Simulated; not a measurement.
# CoTe2 (Pnnm): electron–phonon coupling and resistivity, part 2 of 3

How good a conductor is CoTe2 (Pnnm) when only phonons scatter, and how much computing does the answer need?

DFT PBEsol, scalar-relativistic, plane waves, PAW; PAW set soft_1.

So far. Step 2 (Relaxing cell and atoms): The largest force is now 0.0013 eV/Å and the largest stress component 0.016 GPa. The relaxed cell has a, b, c = 5.263, 6.184, 3.864 Å (conventional setting).

## (3) Tight relaxation

Residual forces and stress shift phonon frequencies, so the cell is relaxed again, with tight thresholds and the mesh and smearing of this input.

File input.yaml:

```yaml
crystal:
  lattice:
    - [5.2632087705, 0.0, 0.0]
    - [0.0, 6.1840915288, 0.0]
    - [0.0, 0.0, 3.8644980351]
  atoms:
    - { symbol: Co, position: [0.0, 0.0, 0.0] }
    - { symbol: Co, position: [0.5, 0.5, 0.5] }
    - { symbol: Te, position: [0.2297003389, 0.3607338038, 0.0] }
    - { symbol: Te, position: [0.2702996611, 0.8607338038, 0.5] }
    - { symbol: Te, position: [0.7702996611, 0.6392661962, 0.0] }
    - { symbol: Te, position: [0.7297003389, 0.1392661962, 0.5] }
kpoints:
  mp_grid: { grid: [6, 5, 8] }
hamiltonian:
  xc: pbesol
  pseudopotentials: { kind: paw, paw: { folder: soft_1 }, xc_functional: pbe }
scf:
  occupations: { method: methfessel_paxton, width: 0.2 }
output:
  forces: true
  stress: true
  eigenvalues: true
relax:
  adjacent_minimum: "off"
  f_tol: 0.001
  max_steps: 60
  cell: { stress_tol: 0.01 }
```

The run is started by

```
$ dft run input.yaml --threads 8 --pin off --max-ram 20480MiB --backend cpu --events-out ev --progress --plain --runs-dir out
```

Numbers of over 12 decimals in the logs are rounded to 6 here.

Log:

```text
[the first part of the log is left out]
  E_closure    = -0.000000  (closes the sum)
  Σ components = -37793.781035   (vs F -37793.781035, Δ=0.00e0)
--- Forces (eV/Å), atoms counted from 1 ---
  atom   1  Co    -0.00000000    -0.00000000     0.00000000
  atom   2  Co     0.00000000     0.00000000     0.00000000
  atom   3  Te     0.00069466    -0.00091658     0.00000000
  atom   4  Te    -0.00069466    -0.00091658     0.00000000
  atom   5  Te    -0.00069466     0.00091658     0.00000000
[...]
--- Band table (eV; the first three rows and the last of 60) ---
[...]
--- Relaxed structure (3 steps of the walk, 2 accepted, 1 SCFs on fresh bases) ---
[...]
cell:  # Å, volume = 125.7678 Å³
    - [5.258730, 0.0, 0.0]
    - [0.0, 6.190411, 0.0]
    - [0.0, 0.0, 3.863394]
  atoms:
    - { symbol: Co, position: [0.0, 0, 0.0] }
    - { symbol: Co, position: [0.5, 0.5, 0.5] }
    - { symbol: Te, position: [0.229492, 0.360493, 0.0] }
    - { symbol: Te, position: [0.270508, 0.860493, 0.5] }
    - { symbol: Te, position: [0.770508, 0.639507, 0.0] }
    - { symbol: Te, position: [0.729492, 0.139507, 0.5] }
[key lines of the parts left out:]
P = ⅓ Tr σ = 0.0019 GPa (0.019 kbar)
```

Run time: 18 s. Hardware: 8 threads of Arm Neoverse V2, shared host; peak memory 0.81 GiB; 2.3 min of CPU time.

Relaxation path:

| step | energy less that of the first step (eV) | largest force component (eV/Å) | pressure (GPa) | volume (Å³) |
| --- | --- | --- | --- | --- |
| 1 | 0.0000 | 0.0100 | 0.00 | 125.78 |
| 2 | 0.0002 | 0.0165 | 0.00 | 125.74 |
| 3 | -0.0001 | 0.0009 | 0.00 | 125.77 |
| 4 | -0.0001 | 0.0009 | 0.00 | 125.77 |

The log counts 1 steps on a newly chosen plane-wave basis, not all of them marked here; energy and pressure can jump at such steps. Relaxation step 2 was tried and not accepted.

| conventional cell, symmetrised | before | after | change |
| --- | --- | --- | --- |
| a (Å) | 5.263 | 5.259 | -0.1 % |
| b (Å) | 6.184 | 6.190 | +0.1 % |
| c (Å) | 3.864 | 3.863 | -0.0 % |
| volume (Å³/atom) | 20.96 | 20.96 | -0.0 % |

Final coordinates:

```cif
data_structure
_symmetry_space_group_name_H-M 'P 1'
_symmetry_Int_Tables_number 1
_cell_length_a 5.2587
_cell_length_b 6.1904
_cell_length_c 3.8634
_cell_angle_alpha 90.000
_cell_angle_beta 90.000
_cell_angle_gamma 90.000
_cell_volume 125.77
loop_
_atom_site_label
_atom_site_type_symbol
_atom_site_fract_x
_atom_site_fract_y
_atom_site_fract_z
_atom_site_occupancy
Co1 Co 0.00000 0.00000 0.00000 1
Co2 Co 0.50000 0.50000 0.50000 1
Te3 Te 0.22949 0.36049 0.00000 1
Te4 Te 0.27051 0.86049 0.50000 1
Te5 Te 0.77051 0.63951 0.00000 1
Te6 Te 0.72949 0.13951 0.50000 1
```

This step gave:

| Quantity | Value |
| --- | --- |
| pressure | 0.001872 GPa |

The largest force is now 9.2e-4 eV/Å and the largest stress component 0.0091 GPa, small enough for phonons.

## (4) Electron–phonon run: q 2×1×2, k 4×3×4, scattering 8×8×8

The cheapest meshes give a first estimate and the cost of a run.

File input.yaml:

```yaml
crystal:
  lattice:
    - [5.2587297379, 0.0, 0.0]
    - [0.0, 6.190410792, 0.0]
    - [0.0, 0.0, 3.8633938762]
  atoms:
    - { symbol: Co, position: [0.0, 0.0, 0.0] }
    - { symbol: Co, position: [0.5, 0.5, 0.5] }
    - { symbol: Te, position: [0.2294924555, 0.3604926845, 0.0] }
    - { symbol: Te, position: [0.2705075445, 0.8604926845, 0.5] }
    - { symbol: Te, position: [0.7705075445, 0.6395073155, 0.0] }
    - { symbol: Te, position: [0.7294924555, 0.1395073155, 0.5] }
kpoints:
  mp_grid: { grid: [4, 3, 4] }
hamiltonian:
  xc: pbesol
  pseudopotentials: { kind: paw, paw: { folder: soft_1 }, xc_functional: pbe }
scf:
  occupations: { method: methfessel_paxton, width: 0.2 }
output:
  eigenvalues: true
phonons:
  method: dfpt
  qmesh: [2, 1, 2]
  temperatures: { t_max: 1000, t_step: 50 }
  qpath:
    path:
      - [[0.0, 0.0, 0.0], [0.5, 0.0, 0.0], [0.5, 0.5, 0.0], [0.0, 0.5, 0.0], [0.0, 0.0, 0.0], [0.0, 0.0, 0.5], [0.5, 0.0, 0.5], [0.5, 0.5, 0.5], [0.0, 0.5, 0.5], [0.0, 0.0, 0.5]]
      - [[0.5, 0.0, 0.0], [0.5, 0.0, 0.5]]
      - [[0.0, 0.5, 0.0], [0.0, 0.5, 0.5]]
      - [[0.5, 0.5, 0.0], [0.5, 0.5, 0.5]]
    npoints: 10
  electrical_resistivity:
    mesh: [8, 8, 8]
    temperatures: [20.0, 50.0, 80.0, 100.0, 150.0, 200.0, 273.0, 300.0, 400.0, 500.0, 600.0, 800.0]
  superconductivity: { mesh: [8, 8, 8], eliashberg_equations: false }
  electron_occupations: "off"
```

Log:

```text
[...]
Crystal: 6 atoms, lattice volume = 125.768 Å³
Basis set: ecut = 420 eV, 2469 PW (Γ), exchange–correlation on 72×96×60 points (8 copies of the dense FFT grid, shifted against one another)
Bands: 59, of which v1, the nominal top of the filled ones, is band 49 counted from 1 (48 counted from 0)
Symmetry: 8 space group operations
k-points: 18 of 48
[...]
SCF iter   1: F=—  HF=-37805.146290 eV  |F-HF|=—  |Δ(HF+E_count)|=         —  Δρ=2.68e-1  dr2=9.29e1  ethr=3.10e-3  ⟨swp⟩=7.8  Hψ=4231  notcnv=0  defer=2
[...]
SCF iter  16: F=-37793.744823 eV  HF=-37793.744823 eV  |F-HF|=1.46e-11  |Δ(HF+E_count)|=  1.46e-11  S|Δr|=    0.00e0  Δρ=6.08e-8  dr2=5.11e-12  ethr=1.00e-12  ⟨swp⟩=15.2  Hψ=6018  notcnv=0
SCF 1 converged in 16 iterations: F = -37793.744823 eV  dr2 = 5.11e-12
[...]
phonons: the bands overlap, so this run is a metal and interpolates without the dipole-dipole term. If the crystal is really an insulator or semiconductor, its LO-TO splitting is missing
NSCF: frozen V_eff on 18 k-points
WARN: eigensolver did not converge (k=13): 1 band(s) unlocked after 20 sweeps at ethr=3.39e-12 eV (storage-precision floor; scheduled 1.00e-12 eV) (lowest unlocked band 58, counted from 0; max residual 6.43e-6 eV among the unlocked bands, 6.43e-6 eV over every band; other slots of this pass that fall short are told together in one closing line; warning suppressed until the next SCF loop or pass starts)
[...]
DFPT response loops at q = (0, 0, 0) (fractional): preconditioner auto → Kerker (q_TF=auto, 2.617 Å⁻¹) (partly filled bands, converged f_vac=0.004); β = 1.00, the filter's whole step (`scf.mixing.beta` (0.50) is not read by the response loops under this deck's `scf.mixing.preconditioner`; to damp them name `kerker` or `kerker_dos`, under which they read `scf.mixing.beta`, and type it under 1.00, their step now; both keys bind the ground state too); Anderson in place of MSR1; while a model of the screening serves, it and β = 1 on shorter waves in the place of filter and β
[...]
SCF iter   1: F=—  HF=-37805.146290 eV  |F-HF|=—  |Δ(HF+E_count)|=         —  Δρ=2.68e-1  dr2=9.29e1  ethr=3.10e-3  ⟨swp⟩=7.8  Hψ=4231  notcnv=0  defer=2
[...]
SCF iter  16: F=-37793.744823 eV  HF=-37793.744823 eV  |F-HF|=2.91e-11  |Δ(HF+E_count)|=  1.46e-11  S|Δr|=    0.00e0  Δρ=6.09e-8  dr2=5.12e-12  ethr=1.00e-12  ⟨swp⟩=3.0  Hψ=2839  notcnv=0
SCF 2 converged in 16 iterations: F = -37793.744823 eV  dr2 = 5.12e-12
[...]
SCF converged after 16 iterations
Stability not checked: this state was not tested for a lower state beside it, because cold or Methfessel-Paxton smearing, or corrected tetrahedra, fill the levels in a way that the test cannot read (fill_not_monotonic; see scf.lower_state_search)
Free energy (F): -37793.744823 eV
[...]
Internal energy: -37793.717319 eV  (E = F + TS)
E sigma→0 (E₀):  -37793.737947 eV
Entropy (-TS):   -0.027504 eV (-4.584 meV/atom)
Fermi energy:    13.990363 eV
Step filling:    the computed levels leave a gap of 0.0000 eV = 0.0 smearing widths at the electron count; against every level under it full and every level over it empty, smearing changes F+E_penalty+E_count by -25.119 meV and its σ→0 estimate by -18.243 meV
[...]
--- Band table (eV; the first three rows and the last of 18) ---
  k-point 0: bands = [... 45 lower, 12.4833, 12.7056, 13.5160, 13.6211, 15.0018, 15.7208, 15.9563, 16.1428, ... 6 higher]
  k-point 1: bands = [... 45 lower, 12.2983, 12.8549, 12.9556, 13.9183, 14.0341, 14.0665, 15.2782, 15.4919, ... 6 higher]
  k-point 2: bands = [... 45 lower, 12.4241, 12.4918, 12.4918, 13.9998, 13.9998, 14.2751, 14.2751, 14.6661, ... 6 higher]
  k-point 17: bands = [... 45 lower, 12.4862, 12.6119, 12.6119, 14.1022, 14.1022, 14.6191, 14.6191, 15.7288, ... 6 higher]
--- Phonons (Γ-DFPT): 6 representative perturbations + reference (Σ response iterations 58) ---
  ASR residual: 2.530e-5 → 0.000e0 eV/Å²; symmetrization residual: 1.182e-7 eV/Å²
  ASR residual per site (eV/Å²): 9.62e-6 9.62e-6 2.53e-5 2.53e-5 2.53e-5 2.53e-5
  Γ frequencies (cm⁻¹): 0.00 0.00 0.00 91.33 104.34 117.69 118.27 125.03 128.00 147.32 154.61 179.15 182.63 195.33 200.99 214.53 232.51 234.27
--- Phonons (arbitrary-q DFPT): 4 irreducible q on the 2×1×2 mesh ---
  q = [0.0000, 0.0000, 0.0000] (star 1, of the zone-centre solve; hermiticity 2.62e-8, symmetrization 8.32e-13): -0.00 0.00 0.00 91.33 104.34 117.69 118.27 125.03 128.00 147.32 154.61 179.15 182.63 195.33 200.99 214.53 232.51 234.27
  q = [0.0000, 0.0000, -0.5000] (star 1, 6 solved perturbations in 117 linear systems a pass and spin channel, the states on 18 of 48 k-point pairs; hermiticity 2.19e-8, symmetrization 2.17e-12): 83.26 83.26 98.84 98.84 122.99 122.99 130.55 130.55 135.26 135.26 149.21 149.21 183.54 183.54 211.19 211.19 211.50 211.50
[...]
sum rule: each row above includes the acoustic sum rule's correction from the zone centre's row sums; it moved no ω² by more than (0.26 cm⁻¹)²
  mesh force constants: q→R imaginary residual 0.00e0; ASR residual 2.530e-5 → 0.000e0 eV/Å²; symmetrization residual 2.220e-16 eV/Å²
  interpolated dispersion: 124 rows × 18 modes
  density of states and harmonic sums: on the 12×10×16 q-mesh, interpolated from the force constants of a 2×1×2 supercell (no non-analytic term)
  largest difference from the sums on the solved wave vectors: F 1.66e-1 eV, S 2.31e-4 and C_V 6.45e-5 eV/K
  zero-point energy: 0.161615 eV/cell   skipped modes (ω ≤ 0): 3   left out of the sums: 8.68e-5 of the cell's modes: C_V's classical limit lies that fraction below 3 k_B per atom; for a crystal, a wire or a layer, F and S can be off by more, and a phonons.interpolated_qmesh denser along its periods is the remedy for the sampling
--- Electrical resistivity: potentials and phonons of a 2×1×2 supercell ---
  scattering by harmonic phonons alone, with no dipole-dipole term; scattering by other electrons, impurities, surfaces and spin disorder is left out, and so is spin–orbit coupling
  the resistivity is that of a variational response, whose dependence on the energy is improved iteratively
  at the Fermi level of each mesh (of a tensor a third of its trace):
           mesh   spin    states/(eV spin)  plasma energy (eV)         λ      λ_tr    ħω_log (meV)
          8×8×8                     2.8562              3.9196    0.4246    0.4376          14.981
          4×4×4                     2.8584              4.0711    0.4534    0.4759          15.158
  resistivity on the deck's mesh, µΩ·cm:
     T (K)       trace/3  mesh converged            xx            yy            zz    lowest order   relaxation time
     20.00     7.1712e-2              no     6.2737e-2     7.8089e-2     7.4309e-2       1.2321e-1         7.6735e-2
     50.00      1.8059e0              no      1.6032e0      1.9005e0      1.9139e0        2.2283e0          1.7988e0
     80.00      5.2660e0              no      4.6432e0      5.4393e0      5.7154e0        5.8609e0          5.1650e0
    100.00      7.8901e0              no      6.9348e0      8.0985e0      8.6370e0        8.4987e0          7.7035e0
    150.00      1.4438e1              no      1.2629e1      1.4704e1      1.5981e1        1.5050e1          1.4032e1
    200.00      2.0681e1              no      1.8041e1      2.0976e1      2.3028e1        2.1367e1          2.0068e1
    273.00      2.9366e1              no      2.5549e1      2.9661e1      3.2888e1        3.0273e1          2.8461e1
    300.00      3.2486e1              no      2.8241e1      3.2772e1      3.6445e1        3.3504e1          3.1475e1
    400.00      4.3760e1              no      3.7951e1      4.3972e1      4.9358e1        4.5312e1          4.2352e1
    500.00      5.4774e1              no      4.7410e1      5.4847e1      6.2065e1        5.7031e1          5.2963e1
    600.00      6.5707e1              no      5.6775e1      6.5565e1      7.4779e1        6.8812e1          6.3485e1
    800.00      8.7781e1              no      7.5665e1      8.6948e1      1.0073e2        9.2955e1          8.4727e1
  mean free path at 20 K (of a tensor a third of its trace): 2483 nm by what each carries, 1785 by the Fermi surface alone
  Hall coefficient in a weak field at 20 K (a third of the trace): -7.894e-11 m³/C (how far it moves between the two finest meshes is not known); by each state's relaxation time: -9.171e-11 m³/C; by a constant relaxation time: -7.856e-11 m³/C
[...]
the resistivity times a path that all electrons share, by the Fermi surface of the deck's mesh alone (a third of the trace): 1.276e-15 Ω·m²
  not converged in the mesh (λ; λ_tr; the resistivity at 20 K by 25.59 %; the resistivity at 50 K by 18.76 %; the resistivity at 80 K by 16.51 %; the resistivity at 100 K by 16.02 %; the resistivity at 150 K by 15.66 %; the resistivity at 200 K by 15.39 %; the resistivity at 273 K by 14.83 %; the resistivity at 300 K by 15.03 %; the resistivity at 400 K by 15.92 %; the resistivity at 500 K by 16.74 %; the resistivity [...]
  vibrations of 4 cells: unjudged by the run; compare a larger repeat
  the changes of the potential over all sites missed a rigid shift's by 0.00 % (the site terms' by 0.01 %)
  between the force constants' wavevectors the phonons are obtained by Fourier interpolation alone: phonons.electron_occupations is off
--- Superconductivity: potentials and phonons of a 2×1×2 supercell ---
  pairing by harmonic phonons, in the closed forms alone; spin fluctuations are left out, and so is spin–orbit coupling
           mesh         λ    ħω_log (meV)  μ* declared at (meV)
          8×8×8    0.4246          14.981               17.638
          4×4×4    0.4534          15.158               17.724
  λ by the species' shares of the modes' patterns: Co 0.1327, Te 0.2919
  transition temperature on the deck's mesh (K), isotropic and anisotropic, restricted to the Fermi surface (FSR) and over the full bandwidth (FBW), and the last with the density of states resolved in a narrower window:
        μ*   McMillan   Allen–Dynes      iso. FSR      iso. FBW    aniso. FSR    aniso. FBW  narrow window
      0.08      1.486         1.514             -             -             -             -              -
      0.10      1.008         1.026             -             -             -             -              -
      0.12      0.637         0.647             -             -             -             -              -
      0.13      0.489         0.497             -             -             -             -              -
      0.14      0.366         0.371             -             -             -             -              -
      0.16      0.186         0.188             -             -             -             -              -
      0.20      0.026         0.027             -             -             -             -              -
  not judged without the Eliashberg equations: between neighbouring meshes, the two finest first, λ moves by 6.78 %
  vibrations of 4 cells: unjudged by the run; compare a larger repeat
[...]
```

Run time: 4.3 min. Hardware: 8 threads; peak memory 3 GiB; 28 min of CPU time.

This step gave:

```yaml
zero_point_energy: 0.1616 eV/cell
share_of_imaginary_modes_in_the_plain_interpolation_between_solved_wavevectors: 0
highest_frequency_solved_or_plainly_interpolated: 234.3 cm⁻¹
debye_temperature_second_moment: 286 K
resistivity_at_300_k: 32.49 μΩ cm, mean of the axes
coupling_constant_lambda: 0.4246
density_of_states_at_the_fermi_level: 2.856 states/eV a spin and cell
log_mean_phonon_energy_omega_log: 14.98 meV
transport_coupling_constant_lambda_tr: 0.4339, 0.4384, 0.4405 (xx, yy, zz)
drude_plasma_energy: 4.172, 3.854, 3.719 eV (xx, yy, zz)
resistivity_times_mean_free_path: 11.65, 13.4, 13.24 × 10⁻¹⁶ Ω m² (xx, yy, zz)
second_moment_phonon_energy_omega: 17.64 meV
```

The Eliashberg function α²F has structure finer than the step of the table below, so its rows give means over 2 meV, whole bins alone (the curve runs from 0.113 to 28.9 meV). Peaks (meV: height): α²F 9.6: 0.179, 12.4: 0.270, 15.1: 0.269, 23.3: 0.754, 27.6: 0.346; α²F tr 12.4: 0.286, 15.1: 0.293, 23.3: 0.836, 27.1: 0.423.

The Eliashberg function α²F by phonon energy; means over each step:

| phonon energy (meV) | α²F | α²F tr |
| --- | --- | --- |
| 2 | 3.5e-4 | 1.9e-4 |
| 4 | 0.00399 | 0.00288 |
| 6 | 0.0165 | 0.0148 |
| 8 | 0.0819 | 0.0803 |
| 10 | 0.132 | 0.130 |
| 12 | 0.164 | 0.167 |
| 14 | 0.140 | 0.144 |
| 16 | 0.197 | 0.206 |
| 18 | 0.135 | 0.133 |
| 20 | 0.0998 | 0.0969 |
| 22 | 0.0680 | 0.0739 |
| 24 | 0.281 | 0.307 |
| 26 | 0.230 | 0.259 |

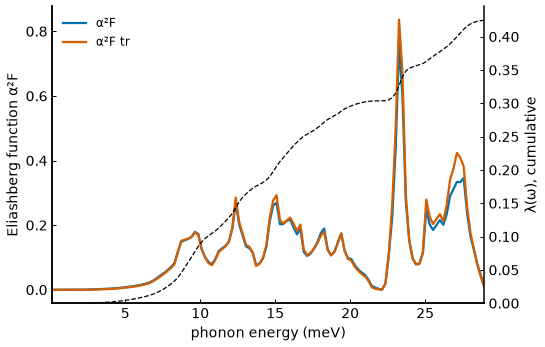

Eliashberg function α²F against phonon energy. The dashed line is the running λ.

Some states were left unconverged by the eigensolver. By its own test the run is not converged in the mesh. λ = 0.425 and 32.5 μΩ cm at 300 K. The run's own test puts 15 % between its two finest meshes on the component of the resistivity at 300 K that moves most, so it is not converged.

(Continued in part 3 of 3.)

[Logs are printed without paths, hosts, clocks, repeated set-up lines and the standing remarks that a program may print on its own settings, such as how far it seeks lower states.]

[Hosts, paths, dates, database ids (printed as entryN), source tags and the programs' standing remarks are cut or masked in the printed files.]
